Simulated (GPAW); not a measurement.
# LiTiO2 (R3m): the O K absorption edge

Aim: the dependence of the O K near-edge features of LiTiO2 (R3m) on volume.

Calculated with GPAW 26.7.0; X-ray absorption from dipole matrix elements to empty bands, plane-wave PAW LDA.

## Step 1: The structure

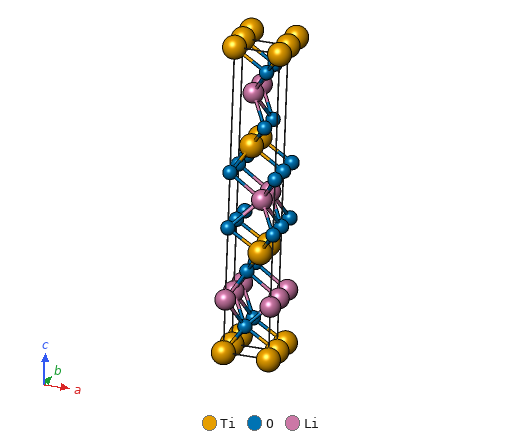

The cell as given, from a free direction (titanium orange, oxygen blue, lithium pink). 1×2×1 cells are drawn. This picture shows the conventional cell, with its axes. Bonds to atoms that aren't drawn are left out. Some periodic images of atoms are drawn too.

## Step 2: The field without a hole

A plain self-consistent run shows whether there is a gap, which decides the set-up of the core-hole run.

Contents of scf.py:

```python
import numpy as np
from ase import Atoms
from ase.parallel import parprint, paropen
from gpaw import GPAW, PW, FermiDirac, Mixer, MixerDif, setup_paths
from gpaw.test import gen
setup_paths.insert(0, '.')
gen('O', name='nch1s', xcname='LDA', corehole=(1, 0, 0), write_xml=True)
from gpaw.mpi import world
world.barrier()

atoms = Atoms('TiO2Li',
    cell=[[1.45871281, 0.84218824, 5.22609084],
     [-1.45871281, 0.84218824, 5.22609084],
     [0, -1.68437647, 5.22609084]],
    scaled_positions=[[0.001256, 0.001256, 0.001256],
     [0.411449, 0.411449, 0.411449],
     [0.592647, 0.592647, 0.592647],
     [0.827982, 0.827982, 0.827982]],
    pbc=True)
atoms.calc = calc = GPAW(legacy_gpaw=True, mode=PW(500), xc='LDA', setups={1: 'nch1s'},
    kpts={'size': (10, 10, 10), 'gamma': True}, occupations=FermiDirac(0.05),
    charge=0, mixer=Mixer(0.1, 5, 50), maxiter=150,
    convergence={'density': 0.0001}, txt='scf.txt')
energy = atoms.get_potential_energy() + calc.get_reference_energy()
ef = calc.get_fermi_level()
out = dict(energy=energy, fermi=ef, forces=atoms.get_forces().tolist())
parprint(f'all-electron energy {energy:.4f} eV, Fermi level {ef:.4f} eV')
ev = np.array([[calc.get_eigenvalues(k, s) for k in range(len(calc.get_ibz_k_points()))] for s in range(calc.get_number_of_spins())])
out['homo'], out['lumo'], out['counts'] = ev[ev < ef].max(), ev[ev > ef].min(), sorted(set((ev < ef).sum((0, 2)).tolist()))
out['filled'] = (ev[:, 0] < ef).sum(1).tolist()
import json
with paropen('out.json', 'w') as f:
    json.dump(out, f)
```

On the command line:

```
> OMP_NUM_THREADS=1 mpirun -n 2 gpaw python scf.py
```

Numbers of over 12 decimals in the logs are rounded to 6 here.

The program printed:

```text
Input parameters:
  convergence: {density: 0.0001}
  kpts: {gamma: True,
         size: (10, 10, 10)}
  maxiter: 150
  mixer: {backend: pulay,
          beta: 0.1,
          method: separate,
          nmaxold: 5,
          weight: 50}
  mode: {ecut: 500.0,
         name: pw}
  occupations: {fixmagmom: False,
                name: fermi-dirac,
                width: 0.05}
  setups: {1: nch1s}

Initialize ...

[... PAW data sets ...]

Reference energy: -27429.373992  # eV

Spin-paired calculation

[... convergence settings ...]
Symmetries present (total): 2
  [... symmetry matrices ...]

1000 k-points: 10 x 10 x 10 Monkhorst-Pack grid + [1/20,1/20,1/20]
282 k-points in the irreducible part of the Brillouin zone
       k-points in crystal coordinates                weights
   0:     0.00000000    0.00000000    0.00000000          1/1000
   1:     0.00000000    0.00000000    0.10000000          2/1000
   2:     0.00000000    0.00000000    0.20000000          2/1000
   3:     0.00000000    0.00000000    0.30000000          2/1000
   4:     0.00000000    0.00000000    0.40000000          2/1000
   5:     0.00000000    0.00000000    0.50000000          1/1000
   6:     0.10000000   -0.10000000    0.00000000          2/1000
   7:     0.10000000   -0.10000000    0.10000000          4/1000
   8:     0.10000000   -0.10000000    0.20000000          4/1000
   9:     0.10000000   -0.10000000    0.30000000          4/1000
          ...
 281:     0.50000000    0.50000000    0.50000000          1/1000

Wave functions: Plane wave expansion
  Cutoff energy: 500.000 eV
  Number of coefficients (min, max): 964, 994
  Pulay-stress correction: 0.000000 eV/Ang^3 (de/decut=0.000000)
  Using FFTW library
  Wavefunction extrapolation:
    Improved wavefunction reuse through dual PAW basis

Occupation numbers: Fermi-Dirac:
  width: 0.0500  # eV

Eigensolver
   Davidson(niter=2)

Densities:
  Coarse grid: 30*30*30 grid
  Fine grid: 60*60*60 grid
  Total Charge: 0.000000

Density mixing:
  Method: separate
  Backend: pulay
  Linear mixing parameter: 0.1
  old densities: 5
  Width of damping distribution: 1.1
  Damping of long wavelength oscillations: 50

[... Hamiltonian set-up ...]
Number of atoms: 4
Number of atomic orbitals: 25
Number of bands in calculation: 19
Number of valence electrons: 25
Bands to converge: occupied

... initialized

Initializing position-dependent things.

Density initialized from atomic densities
Creating initial wave functions:
  19 bands from LCAO basis set

       Li

       O

       O

       Ti

Atomic positions and initial magnetic moments

Positions:
   0 Ti     0.000000    0.000000    0.019692    ( 0.0000,  0.0000,  0.0000)
   1 O      0.000000    0.000000    6.450810    ( 0.0000,  0.0000,  0.0000)
   2 O     -0.000000    0.000000    9.291681    ( 0.0000,  0.0000,  0.0000)
   3 Li    -0.000000    0.000000   12.981327    ( 0.0000,  0.0000,  0.0000)

Unit cell:
           periodic     x           y           z      points  spacing
  1. axis:    yes    1.458713    0.842188    5.226091    30     0.0831
  2. axis:    yes   -1.458713    0.842188    5.226091    30     0.0831
  3. axis:    yes    0.000000   -1.684376    5.226091    30     0.0831

  Lengths:   5.490824   5.490824   5.490824
  Angles:   30.812791  30.812791  30.812791

Effective grid spacing dv^(1/3) = 0.1126

iter:   1   -33.742643
iter:   2   -32.213179   -1.12  -0.99
iter:   3   -31.253262   -1.01  -1.12
iter:   4   -31.253557   -2.44  -1.43
iter:   5   -31.208329   -2.04  -1.43
iter:   6   -31.195927   -2.38  -2.05
iter:   7   -31.186854   -3.04  -2.26
iter:   8   -31.186862c  -3.65  -2.69
iter:   9   -31.185760c  -3.98  -2.74
iter:  10   -31.185729c  -4.74  -3.27
iter:  11   -31.185721c  -5.77  -3.30
iter:  12   -31.185704c  -5.29  -3.36
iter:  13   -31.185705c  -6.38  -3.88
iter:  14   -31.185705c  -6.74  -4.05c
iter:  15   -31.185706c  -7.72c -4.48c

Converged after 15 iterations.

Dipole moment: (-0.000000, 0.000000, 4.524852) |e|*Ang

Energy contributions relative to reference atoms: (reference = -27429.373992)

Kinetic:        +21.231687
Potential:      -23.368096
External:        +0.000000
XC:             -29.081320
Entropy (-ST):   -0.015814
Local:           +0.039931
SIC:             +0.000000
--------------------------
Free energy:    -31.193612
Extrapolated:   -31.185706

Showing only first 2 kpts
 Kpt  Band  Eigenvalues  Occupancy
  0    10      4.02502    2.00000
  0    11      4.02502    2.00000
  0    12      7.92830    0.00239
  0    13      7.92832    0.00239

  1    10      3.83182    2.00000
  1    11      3.87661    2.00000
  1    12      7.84869    0.01171
  1    13      8.10860    0.00007

Fermi level: 7.59197

No gap
No difference between direct/indirect transitions

Forces in eV/Ang:
  0 Ti    0.00000    0.00000    0.03565
  1 O     0.00000    0.00001   -0.41940
  2 O     0.00000   -0.00001    0.43717
  3 Li    0.00000   -0.00000   -0.05818
Scalar-relativistic atomic LDA calculation for O (Oxygen, Z=8)
Core hole in 1s state (1s occupation: 2.0)
300 radial gridpoints.
|------------------------------------------------|
|------------------------------------------------|
[... the atom generator's iteration count ...]

Energy contributions:
-------------------------
Kinetic:      +74.266897
XC:            -7.772280
Potential:   -141.018865
-------------------------
Total:        -74.524248

state      eigenvalue         ekin         rmax
-----------------------------------------------
1s^2.0 :   -18.772897    28.821965        0.130
2s^2.0 :    -0.872866     3.204810        0.874
2p^4.0 :    -0.337925     2.553337        0.813
-----------------------------------------------
(units: Bohr and Hartree)

Generating PAW setup
Kinetic energy of the core from tauc = 57.689706
Cutoffs:
rc(s)=1.300
rc(p)=1.130
rc(d)=1.170
rc(vbar)=1.300
rc(comp)=1.260
rc(nct)=1.300

Kinetic energy of the core states: 57.643930
Charge: 0.0
Core electrons: 2.0
Valence electrons: 6.0
Pseudo-core charge: 0.000776
Shape function alpha=6.299
Pseudo-electron charge 5.666261
state    eigenvalue         norm
--------------------------------
2s(2) :    -0.872866     1.079797
*s    :     0.127134
2p(4) :    -0.337925     0.876472
*p    :     0.662075
*d    :     0.000000
--------------------------------

Diagonalizing with gridspacing h=0.050

state   all-electron     PAW
-------------------------------
2s:      -0.872866    -0.873954
2p:      -0.337925    -0.341740
*d:                    0.050276
*f:                    0.077289
-------------------------------
all-electron energy -27460.5597 eV, Fermi level 7.5920 eV
```

Wall time 2.9 min (2 MPI ranks of Arm Neoverse V1, shared host); peak memory 0.3 GiB; 5.7 min of CPU time.

The mesh shows no gap, so the system is treated as a metal and the core electron is put at the Fermi level (neutral cell).

## Step 3: Reference energy of the supercell

The photon energy needs a difference of total energies, so the cell and mesh of the coming hole run are first run without a hole.

Edit scf.py of step 2 so:

```diff
@@ -10,13 +10,25 @@
 
-atoms = Atoms('TiO2Li',
-    cell=[[1.45871281, 0.84218824, 5.22609084],
-     [-1.45871281, 0.84218824, 5.22609084],
-     [0, -1.68437647, 5.22609084]],
-    scaled_positions=[[0.001256, 0.001256, 0.001256],
-     [0.411449, 0.411449, 0.411449],
-     [0.592647, 0.592647, 0.592647],
-     [0.827982, 0.827982, 0.827982]],
+atoms = Atoms('Ti4O8Li4',
+    cell=[[-5.83485126, 0, 0],
+     [2.91742563, -5.05312942, 0],
+     [2.91742563, -1.68437647, 5.22609084]],
+    scaled_positions=[[0.001256, 0.998744, 0.003768],
+     [0.501256, 0.498744, 0.003768],
+     [0.501256, 0.998744, 0.003768],
+     [0.001256, 0.498744, 0.003768],
+     [0.411449, 0.588551, 0.234347],
+     [0.911449, 0.088551, 0.234347],
+     [0.911449, 0.588551, 0.234347],
+     [0.411449, 0.088551, 0.234347],
+     [0.592647, 0.407353, 0.777941],
+     [0.092647, 0.907353, 0.777941],
+     [0.092647, 0.407353, 0.777941],
+     [0.592647, 0.907353, 0.777941],
+     [0.827982, 0.172018, 0.483946],
+     [0.327982, 0.672018, 0.483946],
+     [0.327982, 0.172018, 0.483946],
+     [0.827982, 0.672018, 0.483946]],
     pbc=True)
-atoms.calc = calc = GPAW(legacy_gpaw=True, mode=PW(500), xc='LDA', setups={1: 'nch1s'},
-    kpts={'size': (10, 10, 10), 'gamma': True}, occupations=FermiDirac(0.05),
+atoms.calc = calc = GPAW(legacy_gpaw=True, mode=PW(500), xc='LDA', setups={4: 'nch1s'},
+    kpts={'size': (4, 4, 4), 'gamma': True}, occupations=FermiDirac(0.1),
     charge=0, mixer=Mixer(0.1, 5, 50), maxiter=150,
```

The program printed:

```text
Input parameters:
  convergence: {density: 0.0001}
  kpts: {gamma: True,
         size: (4, 4, 4)}
  maxiter: 150
  mixer: {backend: pulay,
          beta: 0.1,
          method: separate,
          nmaxold: 5,
          weight: 50}
  mode: {ecut: 500.0,
         name: pw}
  occupations: {fixmagmom: False,
                name: fermi-dirac,
                width: 0.1}
  setups: {4: nch1s}

Initialize ...

[...]
<dir> UserWarning: Initial realspace grid (32,32,35) inconsistent with symmetries.
  warnings.warn(
<dir> UserWarning: Using symmetrized grid: (35,35,35).

  warnings.warn('Using symmetrized grid: ({},{},{}).\n'.format(*N_c))
<dir> UserWarning: Initial realspace grid (32,32,35) inconsistent with symmetries.
  warnings.warn(
<dir> UserWarning: Using symmetrized grid: (35,35,35).

  warnings.warn('Using symmetrized grid: ({},{},{}).\n'.format(*N_c))
all-electron energy -109842.2814 eV, Fermi level 7.5153 eV
[key lines of the parts left out:]
Converged after 19 iterations.
Dipole moment: (-4.409685, 2.545932, -2.317768) |e|*Ang
Free energy:   -124.890638
Fermi level: 7.51527
```

It took 2.8 min on 2 MPI ranks; peak memory 0.39 GiB.

Reference energy: -109842.281 eV with the cores included.

(Continued in part 2 of 3.)

[Banner, clock and machine lines of the logs are left out without a mark of their own.]

[Logs are printed without paths, hosts, clocks, repeated set-up lines and the standing remarks that a program may print on its own settings, such as how far it seeks lower states.]

[Hosts, paths, dates, database ids (printed as entryN), source tags and the programs' standing remarks are cut or masked in the printed files.]

[Lists of maxima count a maximum above −3 eV only where it reaches 4 % of the highest in the window and stands out from its surroundings by 2 % of it (1.5 % where it reaches 55 %); shoulders and weaker maxima are passed over, and of the rest the first, up to two pre-edge ones and the few strongest are named.]
